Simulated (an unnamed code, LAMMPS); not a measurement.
# Amorphous 86SiO2-14P2O5 (mol %) (100 atoms): geometry optimisation

How does amorphous 86SiO2-14P2O5 (mol %) (100 atoms) relax, and what do bonds, charges and levels look like afterwards?

Main program and level: unnamed code; Kohn-Sham DFT, PBE, PAW (set soft_2), plane waves.

### Step 1. The starting structure

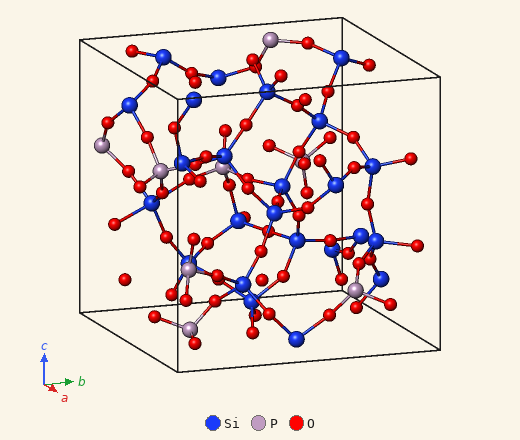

Start, viewed slightly off an axis; silicon blue, phosphorus pink, oxygen red. Bonds to atoms that aren't drawn are left out. Some periodic images of atoms are drawn too.

The cell holds 100 atoms: 24 Si, 8 P and 68 O. Its edges and angles: a = 11.399 Å, b = 11.399 Å, c = 11.399 Å, α = 90.0°, β = 90.0°, γ = 90.0°. 100 atoms (24 Si, 8 P, 68 O) placed at random at 2.25 g/cm³, melted at 5000 K for 10 ps at fixed volume with the Morse and Coulomb pair potential with partial charges (Pedone, Malavasi, Menziani, Cormack and Segre, J. Phys. Chem. B 110, 11780 (2006)). Quenched from 5000 K to 300 K at 50 K/ps and fixed volume, held 5 ps, then minimised at fixed cell.

Limits known from the start: The quench rate of 50 K/ps far exceeds what a furnace or splat quench reaches, so expect more defects and frozen-in strain than in a real sample. The starting topology of bonds comes from the classical model. Sampling is at Γ alone, for a cell whose shortest periodic width is 11 Å.

### Step 2. Making the structure

A classical potential makes the cell.

This step: classical MD, Morse and Coulomb pair potential with partial charges (Pedone, Malavasi, Menziani, Cormack and Segre, J. Phys. Chem. B 110, 11780 (2006)) (LAMMPS 22 Jul 2025 - Update 4).

Contents of in.lmp:

```
# melt-quench of Si24P8O68
units metal
atom_style charge
boundary p p p
region box block 0 11.3993 0 11.3993 0 11.3993
create_box 3 box
mass 1 28.0850   # Si
mass 2 30.9738   # P
mass 3 15.9990   # O
create_atoms 1 random 24 38122 NULL overlap 1.5 maxtry 2000
create_atoms 2 random 8 38129 NULL overlap 1.5 maxtry 2000
create_atoms 3 random 68 38136 NULL overlap 1.5 maxtry 2000
pair_style hybrid/overlay pedone 5.5 coul/long 8.0
pair_coeff * * coul/long
pair_coeff 1 3 pedone 0.340554 2.006700 2.100000 1   # Si-O
pair_coeff 2 3 pedone 0.831326 2.585833 1.800790 1   # P-O
pair_coeff 3 3 pedone 0.042395 1.379316 3.618701 22   # O-O
set type 1 charge 2.4
set type 2 charge 3
set type 3 charge -1.2
kspace_style pppm 1.0e-4
neigh_modify delay 0 every 1 check yes
thermo_style custom step time temp pe press density
thermo_modify norm yes
timestep 0.002
thermo 100
min_style cg
minimize 1e-4 1e-4 200 2000
reset_timestep 0
velocity all create 5000 38123 mom yes dist gaussian
fix lim all nve/limit 0.05
fix lan all langevin 5000 5000 0.2 38124 zero yes
thermo 500
run 1000 post no
# [... 10 lines left out ...]
thermo 1250
fix md all nvt temp 300 300 0.2
run 2500 post no
unfix md
thermo 100
min_style cg
minimize 0 1e-3 2000 20000
write_dump all custom glass.dump id type xs ys zs modify sort id
```

On the command line:

```bash
$ lmp -in in.lmp -log none -nocite
```

Numbers of over 12 decimals in the logs are rounded to 6 here.

What it wrote:

```text
LAMMPS (22 Jul 2025 - Update 4)
Created orthogonal box = (0 0 0) to (11.3993 11.3993 11.3993)
Created 24 atoms
Created 8 atoms
Created 68 atoms
PPPM initialization ...
  G vector (1/distance) = 0.37825847
  grid = 12 12 12
  estimated relative force accuracy = 8.432352e-05
   Step          Time           Temp          PotEng         Press         Density
         0   0              0             -2.3624944      395604.56      2.2529898
       100   0.2            0             -18.904282     -32007.362      2.2529898
       106   0.212          0             -18.920045     -31005.275      2.2529898
106 steps with 100 atoms
Minimization stats:
  Stopping criterion = energy tolerance
  Energy initial, next-to-last, final =
      -2.3624944226336  -18.9181939994665  -18.9200448399852
  Force two-norm initial, final = 335.50008 4.1685816
  Iterations, force evaluations = 106 158
[... 12 lines left out ...]
[... 2 lines left out ...]
5000 steps with 100 atoms
   Step          Time           Temp          PotEng         Press         Density
[... 12 lines left out ...]
47000 steps with 100 atoms
   Step          Time           Temp          PotEng         Press         Density
[... 2 lines left out ...]
     55000   110            265.84593     -19.182581     -17317.916      2.2529898
     55500   111            324.39773     -19.186974     -15245.475      2.2529898
2500 steps with 100 atoms
   Step          Time           Temp          PotEng         Press         Density
     55500   111            324.39773     -19.186974     -15245.475      2.2529898
     55522   111.044        324.39773     -19.218666     -14938.618      2.2529898
22 steps with 100 atoms
Minimization stats:
  Stopping criterion = linesearch alpha is zero
  Energy initial, next-to-last, final =
     -19.1869736948114  -19.2186661395617  -19.2186661395617
  Force two-norm initial, final = 13.52144 0.5449065
  Iterations, force evaluations = 22 77
```

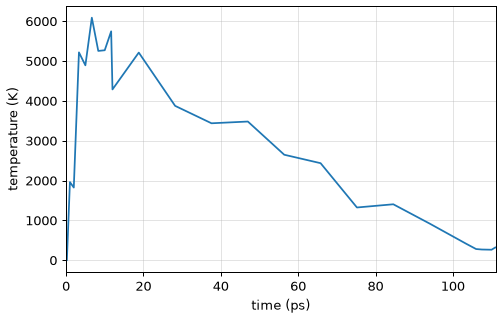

Temperature, plotted against time.

### Step 3. Single point at the start

The forces at the start show how far the geometry lies from a minimum of this functional.

Contents of input.yaml:

```yaml
crystal:
  lattice:
    - [11.3993, 0.0, 0.0]
    - [0.0, 11.3993, 0.0]
    - [0.0, 0.0, 11.3993]
  atoms:
    - { symbol: Si, position: [0.73794, 0.46671, 0.48781] }
    - { symbol: Si, position: [0.5358, 0.94759, 0.16338] }
    - { symbol: Si, position: [0.48121, 0.5914, 0.51945] }
    - { symbol: Si, position: [0.92071, 0.63208, 0.61749] }
    - { symbol: Si, position: [0.72308, 0.8585, 0.35015] }
    - { symbol: Si, position: [0.0557, 0.50732, 0.83128] }
    - { symbol: Si, position: [0.86225, 0.50384, 0.05029] }
    - { symbol: Si, position: [0.05272, 0.9422, 0.16678] }
    - { symbol: Si, position: [0.38842, 0.85151, 0.94857] }
    - { symbol: Si, position: [0.53878, 0.71272, 0.76176] }
    - { symbol: Si, position: [0.92926, 0.08831, 0.97549] }
    - { symbol: Si, position: [0.30288, 0.95789, 0.26926] }
    - { symbol: Si, position: [0.37799, 0.68768, 0.2914] }
    - { symbol: Si, position: [0.68212, 0.29676, 0.6983] }
    - { symbol: Si, position: [0.13048, 0.55579, 0.31977] }
    - { symbol: Si, position: [0.84855, 0.07346, 0.7269] }
    - { symbol: Si, position: [0.73365, 0.84218, 0.62748] }
    - { symbol: Si, position: [0.62232, 0.48251, 0.90579] }
    - { symbol: Si, position: [0.41261, 0.50078, 0.09089] }
    - { symbol: Si, position: [0.29864, 0.07867, 0.81851] }
    - { symbol: Si, position: [0.79512, 0.32547, 0.25076] }
    - { symbol: Si, position: [0.22927, 0.3302, 0.20417] }
    - { symbol: Si, position: [0.26352, 0.17591, 0.44477] }
    - { symbol: Si, position: [0.13964, 0.26674, 0.94488] }
    - { symbol: P, position: [0.47968, 0.12962, 0.61279] }
    - { symbol: P, position: [0.11536, 0.80456, 0.51583] }
    - { symbol: P, position: [0.89667, 0.08096, 0.34658] }
    - { symbol: P, position: [0.92507, 0.70561, 0.22653] }
    - { symbol: P, position: [0.23745, 0.45733, 0.54886] }
    - { symbol: P, position: [0.09947, 0.04791, 0.63072] }
    - { symbol: P, position: [0.20796, 0.64961, 0.9921] }
    - { symbol: P, position: [0.68362, 0.16512, 0.0738] }
    - { symbol: O, position: [0.49062, 0.65251, 0.64364] }
    - { symbol: O, position: [0.01632, 0.19372, 0.94608] }
    - { symbol: O, position: [0.79504, 0.96456, 0.65917] }
    - { symbol: O, position: [0.27288, 0.03126, 0.38109] }
    - { symbol: O, position: [0.62528, 0.05204, 0.11775] }
    - { symbol: O, position: [0.44711, 0.7785, 0.84487] }
    - { symbol: O, position: [0.9814, 0.8176, 0.17778] }
    - { symbol: O, position: [0.0056, 0.62443, 0.29868] }
    - { symbol: O, position: [0.70953, 0.83143, 0.48526] }
    - { symbol: O, position: [0.40077, 0.10792, 0.72156] }
    - { symbol: O, position: [0.16311, 0.12538, 0.54367] }
    - { symbol: O, position: [0.24273, 0.18747, 0.88613] }
    - { symbol: O, position: [0.1515, 0.51306, 0.45921] }
    - { symbol: O, position: [0.63225, 0.80612, 0.71527] }
    - { symbol: O, position: [0.54922, 0.02449, 0.57923] }
    - { symbol: O, position: [0.61502, 0.87569, 0.26017] }
    - { symbol: O, position: [0.0903, 0.92, 0.58645] }
    - { symbol: O, position: [0.56294, 0.23007, 0.64763] }
    - { symbol: O, position: [0.3971, 0.16651, 0.51292] }
    - { symbol: O, position: [0.98794, 0.03672, 0.25821] }
    - { symbol: O, position: [0.35223, 0.82316, 0.27421] }
    - { symbol: O, position: [0.79688, 0.98885, 0.33839] }
    - { symbol: O, position: [0.59557, 0.60701, 0.84] }
    - { symbol: O, position: [0.36358, 0.50381, 0.52753] }
    - { symbol: O, position: [0.86582, 0.03764, 0.86344] }
    - { symbol: O, position: [0.1965, 0.48134, 0.67075] }
    - { symbol: O, position: [0.00702, 0.99459, 0.04302] }
    - { symbol: O, position: [0.17608, 0.28499, 0.08145] }
    - { symbol: O, position: [0.12651, 0.6471, 0.0945] }
    - { symbol: O, position: [0.77452, 0.1924, 0.72499] }
    - { symbol: O, position: [0.73441, 0.36692, 0.58666] }
    - { symbol: O, position: [0.30273, 0.55547, 0.01176] }
    - { symbol: O, position: [0.2449, 0.23887, 0.31084] }
    - { symbol: O, position: [0.13979, 0.61754, 0.88147] }
    - { symbol: O, position: [0.1885, 0.03682, 0.73396] }
    - { symbol: O, position: [0.42248, 0.01484, 0.21221] }
    - { symbol: O, position: [0.85691, 0.20424, 0.30626] }
    - { symbol: O, position: [0.4581, 0.66407, 0.40257] }
    - { symbol: O, position: [0.86504, 0.39886, 0.152] }
    - { symbol: O, position: [0.08615, 0.8335, 0.39062] }
    - { symbol: O, position: [0.27541, 0.76624, 0.98538] }
    - { symbol: O, position: [0.97155, 0.55256, 0.72415] }
    - { symbol: O, position: [0.95543, 0.50246, 0.94862] }
    - { symbol: O, position: [0.25111, 0.62522, 0.30228] }
    - { symbol: O, position: [0.81526, 0.13473, 0.05446] }
    - { symbol: O, position: [0.48299, 0.87329, 0.05328] }
    [... 16 atom lines left out ...]
    - { symbol: O, position: [0.18989, 0.95194, 0.18193] }
    - { symbol: O, position: [0.9878, 0.09051, 0.69017] }
    - { symbol: O, position: [0.24227, 0.32841, 0.51554] }
    - { symbol: O, position: [0.23853, 0.76686, 0.5356] }
    - { symbol: O, position: [0.87237, 0.6259, 0.13091] }
    - { symbol: O, position: [0.64954, 0.39133, 0.79821] }
kpoints:
  mp_grid: { grid: [1, 1, 1] }
hamiltonian:
  xc: pbe
scf:
  occupations: { method: fermi_dirac, width: 0.025 }
output:
  forces: true
```

On the command line:

```bash
$ dft run input.yaml --threads 4 --pin off --max-ram 8192MiB --backend cpu --events-out ev --progress --plain --runs-dir out
```

What it wrote:

```text
Engine: dft, aarch64-unknown-linux-gnu
Pseudopotentials: kind: paw
Pseudopotential: Si, paw, valence charge 4, recommended cutoff 420 eV (normal), Si.paw
Pseudopotential: P, paw, valence charge 5, recommended cutoff 420 eV (normal), P.paw
Pseudopotential: O, paw, valence charge 6, recommended cutoff 420 eV (normal), O.paw
[... 5 lines on functional and potentials left out ...]
Crystal: 100 atoms, lattice volume = 1481.271 Å³
Basis set: ecut = 420 eV, 28887 PW (Γ), exchange–correlation on 160×160×160 points (8 copies of the dense FFT grid, shifted against one another)
Bands: 372, of which v1, the nominal top of the filled ones, is band 272 counted from 1 (271 counted from 0)
Symmetry: 1 space group operations
Space group: P1 (ITA 1), of the structure as read, at distance tolerance 1.1e-4 Å
k-points: 1
[... 7 lines on functional and potentials left out ...]
Initial density: superposition of atomic densities (neutral atoms: chi_scale 0, normalization atom), corrected by the library's trained network
Initial wavefunctions: pseudopotential atomic-orbital guess
Functional: x = pbe(κ = 0.804, μ = 0.219515), c = pbe(β = 0.066725)
SCF iter   1: F=—  HF=-59967.815567 eV  |F-HF|=—  |Δ(HF+E_count)|=         —  Δρ=3.18e-3  dr2=2.22e-1  ethr=1.77e-3  ⟨swp⟩=7.0  Hψ=1957  notcnv=0  defer=73
preconditioner: auto → Resta (q_TF=auto, 2.309 Å⁻¹)  ε∞=2.9  [insulator: Δε(μ)=3.173 eV  Ē_g=16.418 eV  σ=0.025 eV  W_gap=1.00  n_scr=304 (ndim 8)  ℏωp=22.5 eV  f_vac=0.245  D(μ)=0.00/eV (n_scr^D=0)  ε∞_Penn≈2.9]
SCF iter   2: F=—  HF=-59967.774965 eV  |F-HF|=—  |Δ(HF+E_count)|=   4.06e-2  Δρ=1.59e-3  dr2=4.75e-2  ethr=4.08e-5  ⟨swp⟩=3.0  Hψ=662  notcnv=0  defer=92
SCF iter   3: F=—  HF=-59967.767467 eV  |F-HF|=—  |Δ(HF+E_count)|=   7.50e-3  Δρ=6.66e-4  dr2=1.46e-2  ethr=8.74e-6  ⟨swp⟩=3.0  Hψ=499  notcnv=0  defer=35
automatic band count: iteration 3 solves 315 bands in place of 372: the levels show a gap, and the empty bands left out lie too high to hold charge; the band table lists the bands solved (type scf.n_extra_bands for more)
SCF iter   4: F=—  HF=-59967.763525 eV  |F-HF|=—  |Δ(HF+E_count)|=   3.94e-3  Δρ=2.84e-4  dr2=1.39e-3  ethr=2.67e-6  ⟨swp⟩=3.0  Hψ=511  notcnv=0  defer=35
SCF iter   5: F=—  HF=-59967.763331 eV  |F-HF|=—  |Δ(HF+E_count)|=   1.94e-4  Δρ=1.50e-4  dr2=3.00e-4  ethr=2.55e-7  ⟨swp⟩=3.0  Hψ=582  notcnv=0  defer=35
SCF iter   6: F=—  HF=-59967.763311 eV  |F-HF|=—  |Δ(HF+E_count)|=   2.00e-5  Δρ=3.88e-5  dr2=2.08e-5  ethr=5.52e-8  ⟨swp⟩=3.0  Hψ=547  notcnv=0  defer=35
SCF iter   7: F=—  HF=-59967.763382 eV  |F-HF|=—  |Δ(HF+E_count)|=   7.03e-5  Δρ=2.36e-5  dr2=6.96e-6  ethr=3.83e-9  ⟨swp⟩=3.0  Hψ=604  notcnv=0  defer=35
SCF iter   8: F=—  HF=-59967.763381 eV  |F-HF|=—  |Δ(HF+E_count)|=   7.85e-7  Δρ=6.68e-6  dr2=6.46e-7  ethr=1.28e-9  ⟨swp⟩=3.0  Hψ=497  notcnv=0  defer=35
SCF iter   9: F=-59967.763381 eV  HF=-59967.763381 eV  |F-HF|=4.12e-8  |Δ(HF+E_count)|=   5.60e-8  Δρ=2.38e-6  dr2=8.34e-8  ethr=1.84e-11  ⟨swp⟩=4.0  Hψ=1318  notcnv=0
SCF 1 converged in 9 iterations: F = -59967.763381 eV  dr2 = 8.34e-8
  greatest PAW one-centre occupation: 0.874 electrons in one spin orbital (limit 2), on the O atom at site 82 (counted from 0), in its partial waves of l = 0
SCF converged after 9 iterations
Free energy (F): -59967.763381 eV
Harris-Foulkes:  -59967.763381 eV  (|F-HF|=4.12e-8)
Internal energy: -59967.763381 eV  (E = F + TS)
E sigma→0 (E₀):  -59967.763381 eV
Fermi energy:    4.842237 eV
--- Per-component energies (eV) ---
  E_band       = -3242.890828
  E_kinetic    = 13827.395847
  E_local      = -43520.557805  (includes V_loc(G=0)·N_el)
  E_nonlocal   = 4074.488497
  E_hartree    = 16533.598546
  E_xc         = -6867.453598
  E_vxc        = -8057.372524  (∫ρ·V_xc dr)
  E_paw        = -27682.841922  (= ΣΔE_a)
  E_vpaw       = -2634.219046  (= ΣTr[D̂ρ^β])
  E_aug_tail   = 0.174918  (compensation charges beyond the density's cutoff)
  E_ewald      = -16332.567864
  E_smearing   = -0.000000  (= −TS)
  E_closure    = -0.000000  (closes the sum)
  Σ components = -59967.763381   (vs F -59967.763381, Δ=0.00e0)
--- Forces (eV/Å), atoms counted from 1 ---
  atom   1  Si    -0.56432739     0.14469783     0.77111531
  atom   2  Si    -0.17214310     0.95153656    -0.20471709
  atom   3  Si    -0.81000963    -1.60133971    -0.16491375
  atom   4  Si     0.34836040     1.55189590    -0.60415183
  atom   5  Si     2.35260394     2.10034616    -0.94140425
  atom   6  Si    -0.25090370     0.43068696     1.76608421
  atom   7  Si     0.10062683    -0.79818961     0.16931650
  atom   8  Si    -1.42015562     1.17929819     1.35332410
  atom   9  Si     0.04032236    -0.92120590     0.16883852
  atom  10  Si     0.44363479    -1.23540679    -0.01634177
  atom  11  Si    -0.84349898     1.05527901     0.89993282
  atom  12  Si     0.69592771    -0.75532702     0.39568261
  atom  13  Si    -1.72947667    -1.77997668    -1.06789389
  atom  14  Si    -0.78117022    -0.41195269    -1.02613593
[...]
atom  99  O     -0.44983396     0.79274009    -0.16622103
  atom 100  O     -0.26242334    -0.25147536     0.54724231
  max |Σ_I F_I| component: 7.44e-5 eV/Å
```

The job ended after 15 s (4 threads of Arm Neoverse V1, shared host; peak memory 1.8 GiB).

Reading the cycles: dr2 is the Hartree energy of the density residual (eV), the measure of convergence; HF is the Harris–Foulkes estimate of the energy, which meets the free energy F at convergence.

The run gave:

* free energy: -59967.7634 eV
* free energy per atom: -599.6776 eV/atom
* SCF cycles: 9
* r.m.s. force component: 0.995 eV/Å
* longest force: 4.9 eV/Å
* Fermi energy: 4.842 eV

The r.m.s. force component of 0.99 eV/Å sets the starting point.

Neighbours are counted within 2.16 Å (O-Si), 1.98 Å (O-P).

Length of the force by element and coordination:

| element | coordination | atoms | mean length of the force (eV/Å) | spread | least | most |
| --- | --- | --- | --- | --- | --- | --- |
| O | all | 68 | 1.24 | 0.729 | 0.210 | 3.75 |
| O | 1 | 7 | 0.636 | 0.234 | 0.210 | 0.899 |
| O | 2 | 61 | 1.31 | 0.734 | 0.326 | 3.75 |
| P | all | 8 | 2.77 | 1.26 | 0.628 | 4.90 |
| Si | all | 24 | 1.67 | 0.778 | 0.580 | 3.29 |
| Si | 4 | 23 | 1.71 | 0.768 | 0.580 | 3.29 |
| Si | 5 | 1 | 0.706 | 0 | 0.706 | 0.706 |

(Continued in part 2 of 4.)

[Logs are printed without paths, hosts, clocks, repeated set-up lines and the standing remarks that a program may print on its own settings, such as how far it seeks lower states.]

[Hosts, paths, dates, database ids (printed as entryN), source tags and the programs' standing remarks are cut or masked in the printed files.]
